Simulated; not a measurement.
# GdIn₃: which moments are parallel?

GdIn₃ in the cubic space group Pm3̄m. Collinear spins, PBEsol+U. Arrows show the moments; their direction in space is only a way to draw them. Other atoms are drawn small. Thin lines mark a cell that repeats in the calculation.

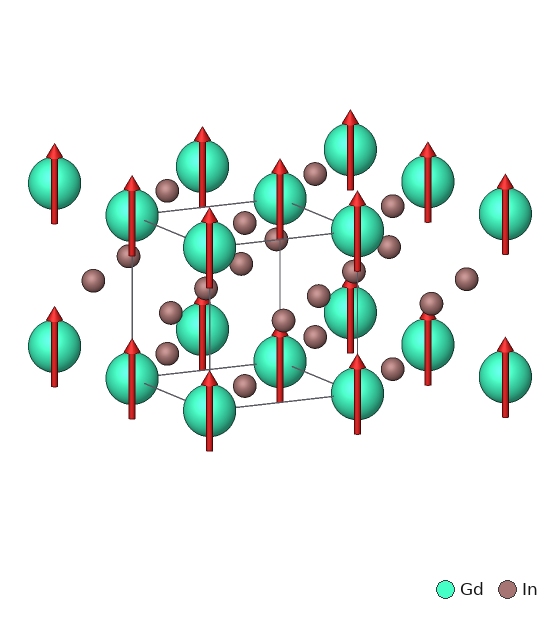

The Gd atoms carry 7.13 μB each, as the program attributes them to the atoms. The cell that ran holds one such atom, so the moments of all Gd atoms are parallel by construction. Whether this order is the lowest in energy takes runs of other orders to tell.

The run (SCF, PBEsol+U, spin-polarised, GdIn3, 4 atoms, k-mesh 10×10×10, cutoff 420 eV) took 8.4 s on 4 threads of Arm Neoverse V2, shared host.
